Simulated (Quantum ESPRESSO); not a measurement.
# Neighbours in ZnGa₂Te₄, shell by shell

ZnGa₂Te₄ (space group I4̄, No. 82), with a = 6.072 Å and c = 12.032 Å. The picture shows the structure after relaxing cell and atoms with PBE in Quantum ESPRESSO.

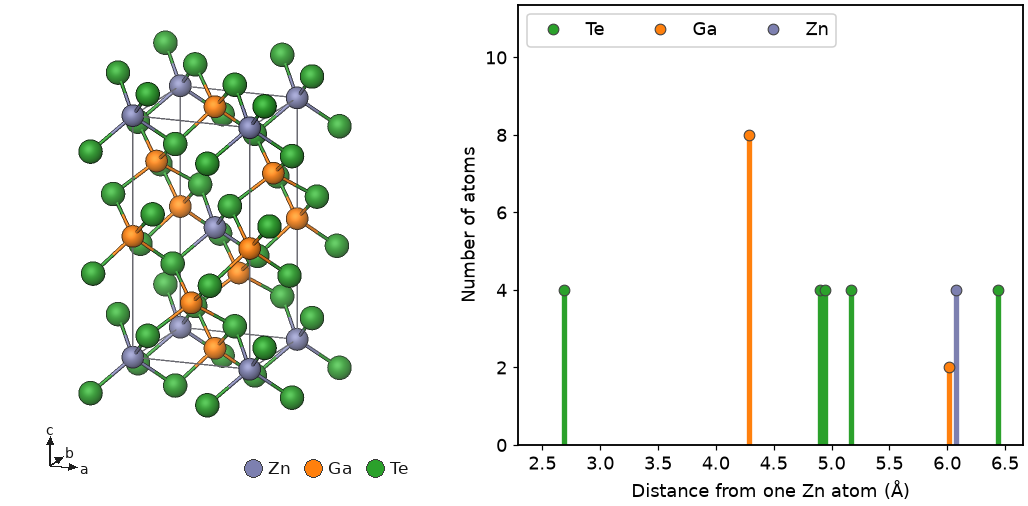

Counting outward from one Zn, the atoms come in shells: 4 Te at 2.69 Å, 8 Ga at 4.28 Å, 4 Te at 4.90 Å and 4 Te at 4.94 Å. A pair distribution function has its peaks at these distances, each broadened by the atoms' motion. The nearest other Zn atoms lie 6.07 Å away, 2.26 times as far as the first shell.

```
distance (Å)  element  atoms
       2.691       Te      4
       4.284       Ga      8
       4.904       Te      4
       4.944       Te      4
       5.170       Te      4
       6.016       Ga      2
       6.072       Zn      4
       6.437       Te      4
```

The structure is taken as given: this run doesn't tell whether it is the form that the compound takes at room conditions.

Cost of the run (Quantum ESPRESSO's pw.x, cell relaxation, PBE, ZnGa2Te4, 7 atoms, k-mesh 6×6×6, cutoff 1142.9 eV): 31 min of wall time on 4 MPI ranks of Arm Neoverse V2, shared host.

[This study's Quantum ESPRESSO runs used version 7.5.]
